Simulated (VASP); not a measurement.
# Electron bands of BiTeBr by LDA, PBE and r²SCAN

BiTeBr in the trigonal space group P3m1, a = 4.310 Å and c = 6.808 Å. The same cell and path were run with LDA, PBE and r²SCAN in VASP. Each set has its zero at its own valence-band top.

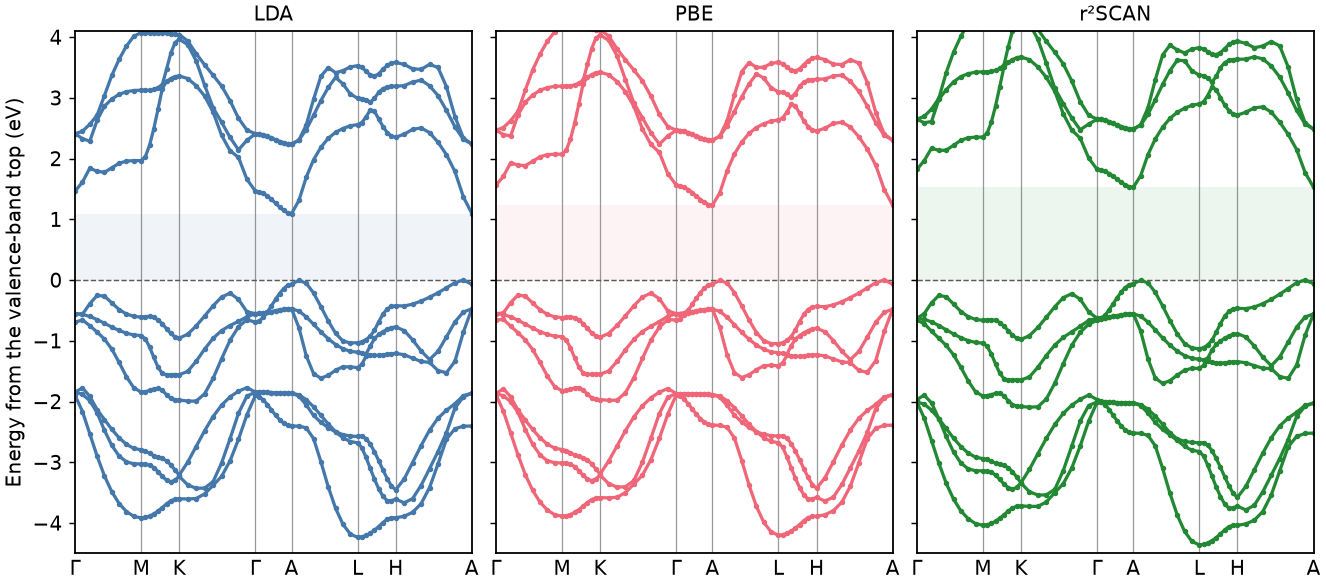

| functional | gap on the path (eV) | smallest vertical gap (eV) | valence top | conduction bottom |
| --- | --- | --- | --- | --- |
| LDA | 1.10 | 1.16 | between A and H (about 11 % of the way from A) | A |
| PBE | 1.23 | 1.30 | between A and H (about 11 % of the way from A) | A |
| r²SCAN | 1.53 | 1.59 | between A and H (about 11 % of the way from A) | A |

r²SCAN gives the widest gap on this path, 1.53 eV, and LDA the narrowest, 1.10 eV: 0.43 eV apart. Both band edges stay at the same points. The run leaves out spin–orbit coupling, which for Bi and Te splits and shifts bands noticeably.

Values given without a source come from calculations.

What the underlying runs cost (VASP, SCF and bands, BiTeBr, 3 atoms, k-mesh 6×6×4, cutoff 350 eV), all on 4 MPI ranks of Intel Xeon Platinum 8375C at 2.90GHz (Ice Lake), shared host:

| level | wall time |
| --- | --- |
| LDA | 41 s |
| PBE | 46 s |
| r2SCAN | 2.4 min |
